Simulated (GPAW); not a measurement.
# Momentum dependence of losses in BeS

BeS, cubic, space group F4̄3m (No. 216), a = 4.850 Å. GPAW computed the loss function with PBE in the random-phase approximation, with local fields, on 12 × 12 × 12 k-points and with Lorentzian lines of 0.30 eV full width. Each curve belongs to one momentum that the fast electron hands over, and is widened by a Gaussian of 0.8 eV, much as a spectrometer would do.

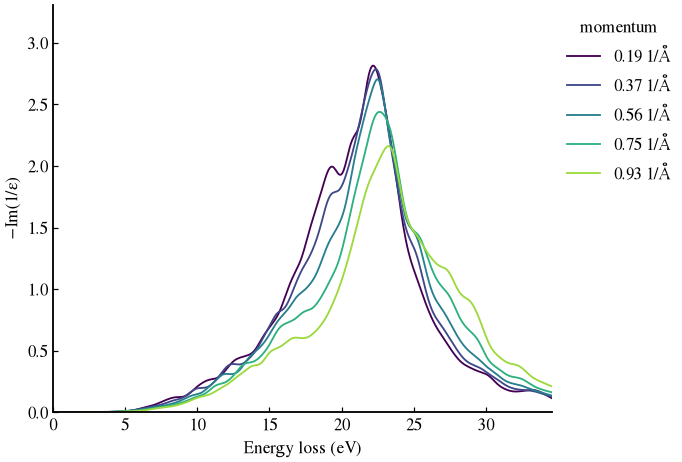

```
momentum (1/Å)  highest point (eV)  its height
          0.19                22.2        2.82
          0.37                22.4        2.79
          0.56                22.5        2.70
          0.75                22.7        2.44
          0.93                23.2        2.16
```

The highest point moves up with momentum, from 22.2 to 23.2 eV. Its height falls with each step. The momentum points along a body diagonal of the cube.

Small ripples in the curves can come from the mesh. PBE's too small a gap and the missing excitons shift and reshape the losses near the onset.

Wall times in the study that this comes from, which may hold more runs than are used here (GPAW, PBE, BeS, 2 atoms, cutoff 500 eV), all on 1 thread of Intel Xeon at 2.50GHz (Skylake/Cascade Lake), shared host:

| run | k-mesh | local-field cutoff | wall time |
| --- | --- | --- | --- |
| SCF | 8×8×8 | – | 10 s |
| states at fixed density | 12×12×12 | – | 60 s |
| loss spectrum | 12×12×12 | 50 eV | 76 s |

Each time is that of one step. Some steps read the files of earlier runs, which need not all be listed here.
